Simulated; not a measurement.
**Run report: CSTe (charge +1), single-point calculation**

The run: single-point calculation of CSTe, charge +1, multiplicity 2. Method and program: UKS wB97M-V/def2-TZVPP.

The geometry is the cation at the geometry of the neutral molecule. The geometry comes from this level: PBE0-D4/def2-TZVP.

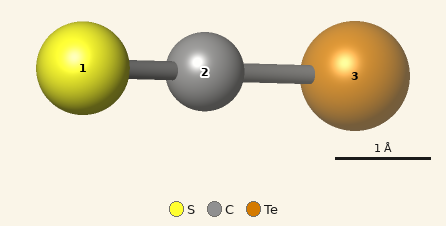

*The structure as given in the input (ball-and-stick view, seen at a tilt; atoms are numbered from 1 in the order of the input).*

Bond lengths as drawn: C–S 1.54 Å and C–Te 1.90 Å.

### The input
```yaml
crystal:
  periodic: [false, false, false]
  atoms:
    - {symbol: S, position_ang: [1.297387, 0.678144, 0.787019]}
    - {symbol: C, position_ang: [0.093340, 0.048766, 0.056620]}
    - {symbol: Te, position_ang: [-1.390727, -0.726911, -0.843639]}
basis:
  gaussian: {orbitals: def2-TZVPP}
total_charge: 1
magnetization: {spin_polarized: true, initial_magnetization: 1}
hamiltonian: {xc: {name: wB97M-V}}
```

Hardware: 4 threads of Arm Neoverse V2, 23 GiB of memory available, shared host.

Run as:
```bash
dft run in.yaml --threads 4 --pin off --events-out ev --progress --plain --max-ram 10444MiB
```

### What the program printed
```
Functional definition: wB97M-V
  name "wB97M-V"
  cite "Mardirossian & Head-Gordon, J. Chem. Phys. 144, 214110 (2016) doi:10.1063/1.4952647"
  cite "Becke, J. Chem. Phys. 107, 8554 (1997) doi:10.1063/1.475007"
  cite "Vydrov & Van Voorhis, J. Chem. Phys. 133, 244103 (2010) doi:10.1063/1.3521275"
  # Of w^i u^j: cxij and so on, Table III.
  parameter omega = 0.3/bohr
  parameter cx = 0.15
  parameter cx01 = 1.007
  parameter cx10 = 0.259
  parameter css00 = 0.443
  parameter css04 = -1.437
  parameter css10 = -4.535
  parameter css20 = -3.390
  parameter css43 = 4.278
  parameter cos00 = 1.000
  parameter cos10 = 1.358
  parameter cos20 = 2.924
  parameter cos21 = -8.812
  parameter cos60 = -1.390
  parameter cos61 = 9.142
  parameter b = 6.0
  parameter c = 0.01
  gx(w, u) = 1 - cx + cx01*u + cx10*w
  gss(w, u) = css00 + css04*u^4 + css10*w + css20*w^2 + css43*w^4*u^3
  gos(w, u) = cos00 + cos10*w + (cos20 + cos21*u)*w^2 + (cos60 + cos61*u)*w^6
  exchange = spin_sum(e_x_unif_sr(omega)*gx(b97_w, b97_u_x)) + cx*exact_x_sr(omega) + exact_x_lr(omega)
  correlation = spin_sum(e_c_pw_mod_same_spin*gss(b97_w, b97_u_same))
      + integral(e_c_pw_mod_opposite_spin*gos(b97_w_opposite, b97_u_opposite)) + vv10(b, c)
882 factors; their error is unknown
162 factors; integrals over basis functions are off by at most 6.8e-5 eV
mean field evaluation 1: about -19147.9552 eV, gradient 3.8e1 eV
mean field evaluation 2: about -19140.8384 eV, gradient 5.2e1 eV
mean field evaluation 4: about -19155.0728 eV, gradient 2.4e0 eV
mean field evaluation 8: about -19155.1666 eV, gradient 1.2e-1 eV
mean field evaluation 16: about -19155.2173 eV, gradient 5.1e-3 eV
mean field evaluation 32: about -19155.2173 eV, gradient 1.3e-5 eV
mean field -19155.21732624 eV, -703.9412528666 hartree, gradient 7.8e-6 eV, S^2 0.776747; 1 other end points of the search recorded, 0 dependent functions left out
reference -19155.21736411 eV, -703.9412542583 hartree; 23, 22 occupied and 100, 101 virtual orbitals, 882 factors
Total energy: -19155.21736411 eV, -703.9412542583 hartree
```

### Results in brief

```json
{"quantity": "outcome", "value": "converged"}
{"quantity": "total energy", "value": "−19155.2174 eV"}
{"quantity": "⟨S²⟩", "value": "0.777"}
{"quantity": "SCF solution under orbital rotations", "value": "stable"}
{"quantity": "wall time", "value": "38 s (CPU time 2.5 min)"}
{"quantity": "peak memory", "value": "0.56 GiB"}
```
